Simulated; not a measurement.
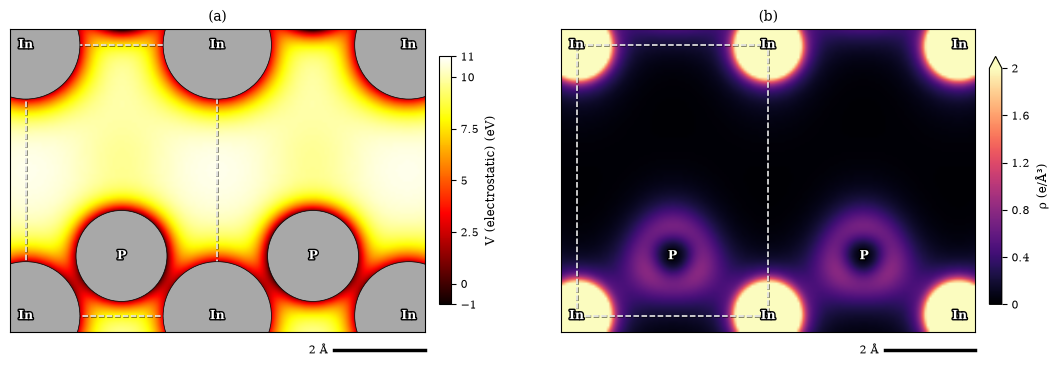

Figure 1: InP. (a) electrostatic potential energy of an electron; (b) valence charge density (pseudo) on the (100) plane of the conventional cell. Grey discs cover the atomic cores in the potential map.

Space group Imm2; changed on purpose from its base cell (mode 4 frozen in at -0.136 Å, equal normal strain along x, y and z +0.0083); not relaxed (largest force 1.2 eV/Å); PAW files of the earlier set (soft_1).

All numbers below come from an electronic-structure code, DFT PBE, scalar-relativistic, plane waves, PAW.

The density is the valence pseudo-density of a PAW calculation; it isn't the true density close to the nuclei.

**Read the bonding off the picture.**

Atoms in the plane: In and P. In–P (2.51 Å): ρ is about 0.48 e/Å³ halfway. Between the atoms the lowest density in this plane is 0.01 e/Å³. Outside the cores the potential energy rises away from the atoms and is highest about 2.4 Å from the nearest atoms; its zero is arbitrary.

Time and hardware: the PBE single point behind this (2 atoms in its input) took 4.6 s of wall time on one thread of AMD EPYC 9R45 (Zen 5), with a peak memory of 0.47 GiB. The host was shared, and the program was a development build.
